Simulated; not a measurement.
## Run report: GeAuAs, single-point calculation

System: GeAuAs (6 atoms in the cell).
Method: DFT PBE, scalar-relativistic, plane waves, PAW, no spin polarisation.

The structure derives from a Materials Project entry. Figures and captions count atoms from 1; the log counts them from 0 in places.

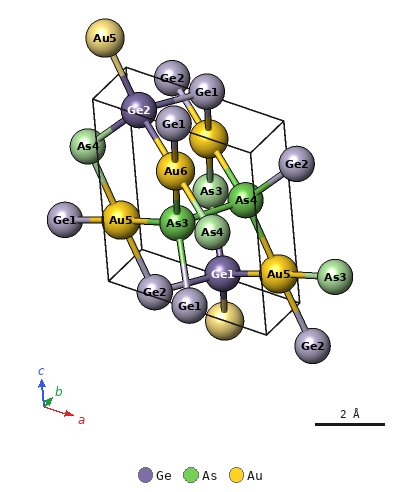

Fig. 1: The structure (ball-and-stick view of the cell of the calculation, seen slightly off an axis; neighbours outside the cell are drawn fainter; atoms are numbered from 1 in the order of the input). An atom can appear more than once, as a periodic image. Near neighbours in the periodic cell (some may lie outside the picture): Ge has 1 As at 2.46 to 2.54 Å, 2 Au at 2.45 to 2.51 Å and 1 Ge at 2.40 Å; As has 1 As at 2.46 Å, 2 Au at 2.52 to 2.53 Å and 1 Ge at 2.46 to 2.54 Å; Au has 2 As at 2.52 to 2.53 Å and 2 Ge at 2.45 to 2.51 Å.

Key numbers:

```json
{"quantity": "outcome", "value": "converged"}
{"quantity": "space group (tolerance 0.01 Å)", "value": "P1 (1)"}
{"quantity": "electrons treated", "value": "96"}
{"quantity": "free energy", "value": "−44601.3412 eV"}
{"quantity": "Fermi energy", "value": "11.489 eV"}
{"quantity": "gap on the k-point mesh", "value": "0.19 eV"}
{"quantity": "pressure", "value": "3.18 GPa"}
{"quantity": "largest force (length of the vector)", "value": "1.067 eV/Å"}
{"quantity": "hardware", "value": "2 threads of Arm Neoverse N1, 98 GiB of memory available, shared host"}
{"quantity": "wall time", "value": "2.8 min (CPU time 5.6 min)"}
{"quantity": "peak memory", "value": "1.1 GiB"}
```

Remarks:

Spin–orbit coupling is left out, which matters for Au.

Input file:
```yaml
crystal:
  lattice:
    - [3.7511151461, -3.1343126, 0.0]
    - [3.7511151461, 3.1343126, 0.0]
    - [-3.0477865058, 0.0, 5.5582377919]
  atoms:
    - { symbol: Ge, position: [0.5649312758, 0.7851644096, 0.0708815043] }
    - { symbol: Ge, position: [0.19303066, 0.43482752, 0.92076533] }
    - { symbol: As, position: [0.43687032, 0.19188356, 0.41494159] }
    - { symbol: As, position: [0.80811644, 0.56312968, 0.58505841] }
    - { symbol: Au, position: [0.99734337, 0.50053427, 0.24712367] }
    - { symbol: Au, position: [0.49946573, 0.00265663, 0.75287633] }
basis:
  ecutwfc: 420
  fft_grid_basis: typed
kpoints:
  mp_grid: { grid: [8, 8, 6] }
hamiltonian:
  xc: pbe
  pseudopotentials: { kind: paw }
scf:
  occupations: { method: gaussian, width: 0.05 }
output:
  forces: true
  stress: true
  eigenvalues: true
  bader: true
  write_density: true
  volumetric_format: npy
```

Run as:
```bash
dft run input.yaml --threads 2 --pin off --max-ram 4096MiB --backend cpu --events-out ev --progress --plain --runs-dir out
```

Output:
```
Engine: dft, aarch64-unknown-linux-gnu
Pseudopotentials: kind: paw
Pseudopotential: Ge, paw, valence charge 14, recommended cutoff 420 eV (normal), Ge.paw
Pseudopotential: As, paw, valence charge 15, recommended cutoff 420 eV (normal), As.paw
Pseudopotential: Au, paw, valence charge 19, recommended cutoff 420 eV (normal), Au.paw
Functional definition: PBE
  parameter kappa = 0.804
  parameter beta = 0.06672455060314922
  exchange = pbe_x(kappa = kappa, mu = beta*pi^2/3)
  correlation = pbe_c(beta = beta)
Crystal: 6 atoms, lattice volume = 130.698 Å³
Basis set: ecut = 420 eV, 2553 PW (Γ), exchange–correlation on 72×72×90 points (8 copies of the dense FFT grid, shifted against one another)
Bands: 58, of which v1, the nominal top of the filled ones, is band 48 counted from 1 (47 counted from 0)
Symmetry: 1 space group operations
Space group: P1 (ITA 1), of the structure as read, at distance tolerance 5.1e-5 Å
k-points: 196 of 384 (time reversal used)
Non-local potential: Ge, projectors of the file, l = 0: 2, l = 1: 2, l = 2: 3, l = 3: 1
Non-local potential: As, projectors of the file, l = 0: 2, l = 1: 2, l = 2: 3, l = 3: 1
Non-local potential: Au, projectors of the file, l = 0: 3, l = 1: 2, l = 2: 2, l = 3: 1
PAW form: soft (Blöchl's): semilocal exchange-correlation on the pseudo side does not see the compensation charge
PAW one-centre angular grid: Ge, 590 points (default); XC on 64 Gauss nodes
PAW one-centre angular grid: As, 590 points (default); XC on 64 Gauss nodes
PAW one-centre angular grid: Au, 590 points (default); XC on 64 Gauss nodes
Initial density: superposition of atomic densities (neutral atoms: chi_scale 0, normalization atom), corrected by the library's trained network
Initial wavefunctions: pseudopotential atomic-orbital guess
Functional: x = pbe(κ = 0.804, μ = 0.2195149727645171), c = pbe(β = 0.06672455060314922)
SCF iter   1: F=—  HF=-44601.339524 eV  |F-HF|=—  |Δ(HF+E_count)|=         —  Δρ=2.34e-3  dr2=6.42e-3  ethr=1.77e-3  ⟨swp⟩=6.0  Hψ=39030  notcnv=0  defer=13
preconditioner: auto → Resta (q_TF=auto, 2.592 Å⁻¹)  ε∞=3.6  [insulator: Δε(μ)=0.193 eV  Ē_g=15.746 eV  σ=0.050 eV  W_gap=0.99  n_scr=32 (ndim 8)  ℏωp=25.2 eV  f_vac=0.054  D(μ)=0.00/eV (n_scr^D=0)  ε∞_Penn≈3.6]
SCF iter   2: F=—  HF=-44601.341051 eV  |F-HF|=—  |Δ(HF+E_count)|=   1.53e-3  Δρ=1.25e-3  dr2=1.57e-3  ethr=6.69e-6  ⟨swp⟩=2.0  Hψ=17088  notcnv=0  defer=208
SCF iter   3: F=—  HF=-44601.341137 eV  |F-HF|=—  |Δ(HF+E_count)|=   8.60e-5  Δρ=3.83e-4  dr2=1.76e-4  ethr=1.64e-6  ⟨swp⟩=2.0  Hψ=14629  notcnv=0  defer=104
automatic band count: iteration 3 solves 57 bands in place of 58: the levels show a gap, and the empty bands left out lie too high to hold charge; the band table lists the bands solved (type scf.n_extra_bands for more)
SCF iter   4: F=—  HF=-44601.341148 eV  |F-HF|=—  |Δ(HF+E_count)|=   1.10e-5  Δρ=9.11e-5  dr2=1.01e-5  ethr=1.83e-7  ⟨swp⟩=2.1  Hψ=18143  notcnv=0  defer=104
SCF iter   5: F=—  HF=-44601.341152 eV  |F-HF|=—  |Δ(HF+E_count)|=   3.41e-6  Δρ=3.02e-5  dr2=1.40e-6  ethr=1.05e-8  ⟨swp⟩=2.0  Hψ=18571  notcnv=0  defer=104
SCF iter   6: F=—  HF=-44601.341153 eV  |F-HF|=—  |Δ(HF+E_count)|=   8.52e-7  Δρ=1.06e-5  dr2=2.06e-7  ethr=1.46e-9  ⟨swp⟩=2.0  Hψ=18571  notcnv=0  defer=104
SCF iter   7: F=-44601.341153 eV  HF=-44601.341153 eV  |F-HF|=2.84e-8  |Δ(HF+E_count)|=   6.25e-8  Δρ=4.60e-6  dr2=3.05e-8  ethr=1.04e-10  ⟨swp⟩=7.6  Hψ=43247  notcnv=0
SCF 1 converged in 7 iterations: F = -44601.341153 eV  dr2 = 3.05e-8
  greatest PAW one-centre occupation: 1.000 electrons in one spin orbital (limit 2), on the Au atom at site 5 (counted from 0), in its partial waves of l = 0
SCF converged after 7 iterations
Free energy (F): -44601.341153 eV
Harris-Foulkes:  -44601.341153 eV  (|F-HF|=2.84e-8)
Internal energy: -44601.341146 eV  (E = F + TS)
E sigma→0 (E₀):  -44601.341150 eV
Entropy (-TS):   -0.000006 eV (-0.001 meV/atom)
Fermi energy:    11.489447 eV
--- Per-component energies (eV) ---
  E_band       = -1437.717220
  E_kinetic    = 1637.268318
  E_local      = -13149.268248  (includes V_loc(G=0)·N_el)
  E_nonlocal   = -360.754862
  E_hartree    = 6078.115902
  E_xc         = -766.685622
  E_vxc        = -839.632588  (∫ρ·V_xc dr)
  E_paw        = -27121.058802  (= ΣΔE_a)
  E_vpaw       = -881.555954  (= ΣTr[D̂ρ^β])
  E_aug_tail   = 0.003456  (compensation charges beyond the density's cutoff)
  E_ewald      = -10918.961289
  E_smearing   = -0.000006  (= −TS)
  E_closure    = -0.000000  (closes the sum)
  Σ components = -44601.341153   (vs F -44601.341153, Δ=0.00e0)
--- Forces (eV/Å), atoms counted from 1 ---
  atom   1  Ge     0.71758559     0.71802782     0.32737710
  atom   2  Ge    -0.55400967    -0.07241035    -0.21729863
  atom   3  As    -0.06936389    -0.29062618    -0.25148188
  atom   4  As     0.07338408     0.00241801    -0.00981090
  atom   5  Au    -0.07286140    -0.28723250     0.14172887
  atom   6  Au    -0.09473380    -0.07015888     0.00948555
  max |Σ_I F_I| component: 1.79e-5 eV/Å
--- Stress (GPa, compression-positive) ---
        3.703200      -0.191373       0.028536
       -0.191372       3.326373      -0.790053
        0.028537      -0.790053       2.508032
  P = ⅓ Tr σ = 3.1792 GPa (31.792 kbar)
--- Band table (eV; the first three rows and the last of 196) ---
  k-point 0: bands = ["-94.8346", "-94.7549", "-46.3975", "-46.3782", "-46.3171", "-46.2866", "-45.9827", "-45.9106", "-24.5653", "-24.5128", "-24.5062", "-24.4657", "-24.4634", "-24.4539", "-24.4497", "-24.4416", "-24.4174", "-24.4156", "-13.1814", "-13.0893", "-13.0808", "-13.0531", "-13.0499", "-13.0343", "-13.0310", "-12.9700", "-12.9641", "-12.9079", "-1.9099", "1.1642", "1.9796", "4.7175", "4.8993", "5.2091", "5.7142", "6.0652", "6.5326", "6.5903", "6.7444", "6.8961", "7.0583", "7.4374", "7.9032", "8.3872", "8.6966", "9.0588", "9.2973", "10.0397", "11.6863", "13.2678", "13.6846", "15.5690", "15.7482", "16.0285", "16.1951", "17.2424", "18.3670"]
  k-point 1: bands = ["-94.8346", "-94.7549", "-46.3975", "-46.3782", "-46.3171", "-46.2866", "-45.9827", "-45.9106", "-24.5653", "-24.5128", "-24.5062", "-24.4657", "-24.4634", "-24.4539", "-24.4497", "-24.4416", "-24.4174", "-24.4156", "-13.1814", "-13.0894", "-13.0807", "-13.0531", "-13.0499", "-13.0343", "-13.0310", "-12.9700", "-12.9641", "-12.9079", "-1.8259", "0.8896", "2.0286", "4.4475", "5.2212", "5.3719", "5.7382", "6.2141", "6.5468", "6.5881", "6.6777", "6.8639", "6.9095", "7.3290", "7.7472", "8.2719", "8.9390", "9.1622", "9.7462", "10.0263", "11.8139", "13.5167", "13.6182", "14.7997", "15.5390", "15.8592", "16.2356", "16.7775", "17.8507"]
  k-point 2: bands = ["-94.8346", "-94.7549", "-46.3975", "-46.3782", "-46.3171", "-46.2866", "-45.9827", "-45.9106", "-24.5653", "-24.5128", "-24.5062", "-24.4657", "-24.4634", "-24.4539", "-24.4497", "-24.4416", "-24.4174", "-24.4156", "-13.1814", "-13.0895", "-13.0807", "-13.0531", "-13.0499", "-13.0343", "-13.0309", "-12.9699", "-12.9641", "-12.9079", "-1.6177", "0.3712", "2.1376", "4.0657", "5.5991", "5.7302", "5.9905", "6.2281", "6.4097", "6.4816", "6.7155", "6.7887", "6.9289", "7.2303", "7.6036", "7.9359", "9.1237", "9.4895", "10.0443", "10.6121", "12.2173", "13.3316", "13.8509", "14.0943", "15.0235", "15.2865", "15.9347", "16.3304", "16.8955"]
  k-point 195: bands = ["-94.8346", "-94.7549", "-46.3976", "-46.3782", "-46.3172", "-46.2866", "-45.9827", "-45.9107", "-24.5648", "-24.5128", "-24.5062", "-24.4656", "-24.4636", "-24.4539", "-24.4494", "-24.4421", "-24.4175", "-24.4156", "-13.1803", "-13.0898", "-13.0791", "-13.0497", "-13.0460", "-13.0399", "-13.0360", "-12.9687", "-12.9623", "-12.9092", "-0.8917", "0.1651", "2.3216", "2.9850", "5.2798", "5.3375", "5.7567", "5.9821", "6.5253", "6.5873", "6.7201", "6.8553", "7.1366", "7.2902", "7.4869", "7.5279", "8.6772", "9.5286", "9.6827", "9.8662", "13.7297", "14.0065", "14.6920", "15.1417", "15.5908", "15.8465", "16.3994", "17.3443", "18.4110"]
--- Bader charges: 6 sites ---
  site symbol  charge [e]  shift [e]
     0     Ge      0.3947     0.0010
     1     Ge      0.3936     0.0010
     2     As     -0.0191     0.0000
     3     As     -0.0182     0.0002
     4     Au     -0.3780     0.0009
     5     Au     -0.3730     0.0012
  estimated error of the sums over rays = 5.2e-4 e
```

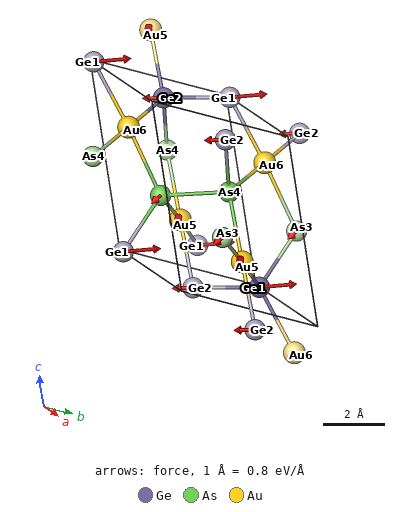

Fig. 2: Forces on the atoms as red arrows (ball-and-stick view of the cell of the calculation, seen slightly off an axis; neighbours outside the cell are drawn fainter; atoms are numbered from 1 in the order of the input); the smallest are left out. The largest act on Ge1 (1.07 eV/Å); Ge2 (0.60 eV/Å); As3 (0.39 eV/Å); Au5 (0.33 eV/Å). The geometry is not a stationary point of this energy.

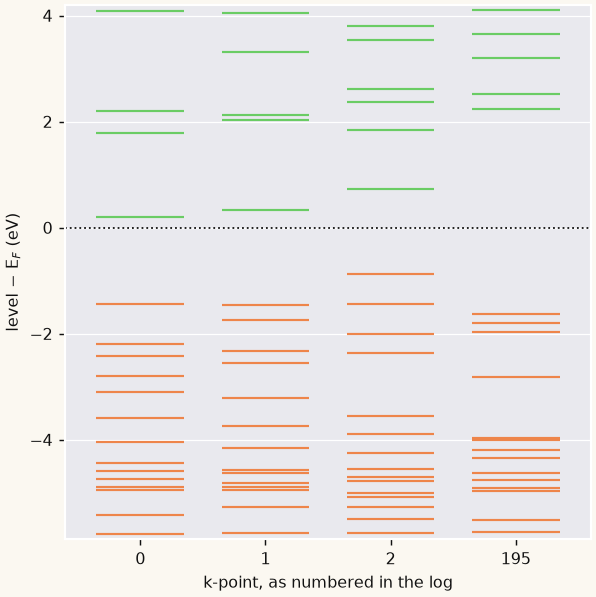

Fig. 3: Kohn–Sham levels near the Fermi level (dotted) at the few k-points that the log prints; levels within 0.02 eV of each other stand side by side. Among these points the highest filled and lowest empty levels are 1.07 eV apart; the gap on the full mesh, 0.19 eV, has an edge at a point that isn't printed.
